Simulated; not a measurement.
# Charge states of Sr_i in SrAl₂S₄

A Sr interstitial, placed in a void with 6 neighbours (Sr_i) in SrAl₂S₄ (Cccm), in a supercell of 56 atoms. The energies are PBEsol results of an electronic-structure code. Formation energies are given with chemical potentials of the pure elements. For Sr this is the Sr-rich limit, where the defect costs the least; other conditions shift all charge states alike. The solid line is the lowest formation energy, dotted lines continue each charge state, and the slope is the charge.

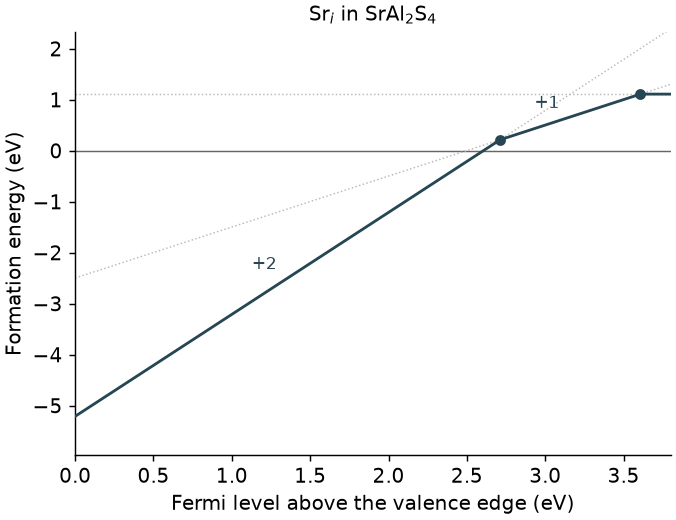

From the valence edge to the conduction edge the lowest charge state goes +2 → +1 → 0. The transition levels are ε(+2/+1) = 2.71 eV and ε(+1/0) = 3.61 eV above the valence edge. ε(+1/0) lies so close to a band edge that a cell of 56 atoms can't tell it from a shallow level. The formation energy is negative below about 2.6 eV; the crystal would take up the defect until the Fermi level leaves that range.

| charge state | formation energy at the valence edge (eV) | at the conduction edge (eV) |
| --- | --- | --- |
| +2 | −5.21 | 2.39 |
| +1 | −2.50 | 1.30 |
| 0 | 1.11 | 1.11 |

Charge states from +2 to −1 were run. In charge state −1 carriers would sit in a band of the host, so it is left out. Only this site was run; in some charge states another one may be lower. Charged states carry corrections for the periodic images and the potential's zero, of up to 1.43 eV. The gap of 3.80 eV is that of PBEsol, which is as a rule too small; with a hybrid functional levels can move by an eV or more too. Whether SrAl₂S₄ takes this structure at room conditions isn't tested here.

Values given without a source come from calculations.

Measured cost of this study's runs, whether or not they are used above, all on 4 threads of Arm Neoverse V1, shared host:

| run | level | formula | atoms | charge | k-mesh | cutoff | runs | wall time |
| --- | --- | --- | --- | --- | --- | --- | --- | --- |
| relaxation of atoms | PBEsol, spin-polarised | Sr9Al16S32 | 57 | -1 | 1×1×1 | 420 eV | 1 | 3 min |
| relaxation of atoms | PBEsol | Sr9Al16S32 | 57 | 0 | 1×1×1 | 420 eV | 1 | 88 s |
| relaxation of atoms | PBEsol, spin-polarised | Sr9Al16S32 | 57 | +1 | 1×1×1 | 420 eV | 1 | 3.8 min |
| relaxation of atoms | PBEsol | Sr9Al16S32 | 57 | +2 | 1×1×1 | 420 eV | 1 | 83 s |
| relaxation of atoms | PBEsol, spin-polarised | Sr9Al16S32 | 57 | 0 | 1×1×1 | 420 eV | 1 | 2.9 min |
| relaxation of atoms | PBEsol | SrAl2S4 | 28 | 0 | 1×1×2 | 420 eV | 1 | 8.1 s |
| SCF and bands | PBEsol | SrAl2S4 | 14 | 0 | 6×6×3 | 420 eV | 2 | 1.9 min each |
| SCF and fields at the nuclei, from a saved state | PBEsol, spin-polarised | Sr9Al16S32 | 57 | -1 | 2×2×2 | 420 eV | 1 | 4.2 min |
| SCF, from a saved state | PBEsol | Sr9Al16S32 | 57 | 0 | 2×2×2 | 420 eV | 4 | 73 to 95 s each |
| SCF and fields at the nuclei, from a saved state | PBEsol, spin-polarised | Sr9Al16S32 | 57 | +1 | 2×2×2 | 420 eV | 1 | 2.9 min |
| SCF, from a saved state | PBEsol | Sr9Al16S32 | 57 | +2 | 2×2×2 | 420 eV | 1 | 91 s |
| SCF and fields at the nuclei, from a saved state | PBEsol, spin-polarised | Sr9Al16S32 | 57 | 0 | 2×2×2 | 420 eV | 1 | 3.5 min |
| SCF | PBEsol | SrAl2S4 | 28 | 0 | 2×2×4 | 420 eV | 1 | 21 s |
| place-levels (post-processing) | PBEsol | Sr9Al16S32 | 57 | 0 | – | – | 1 | 0.5 s |

Each time is that of one step. Some steps read the files of earlier runs, which need not all be listed here.
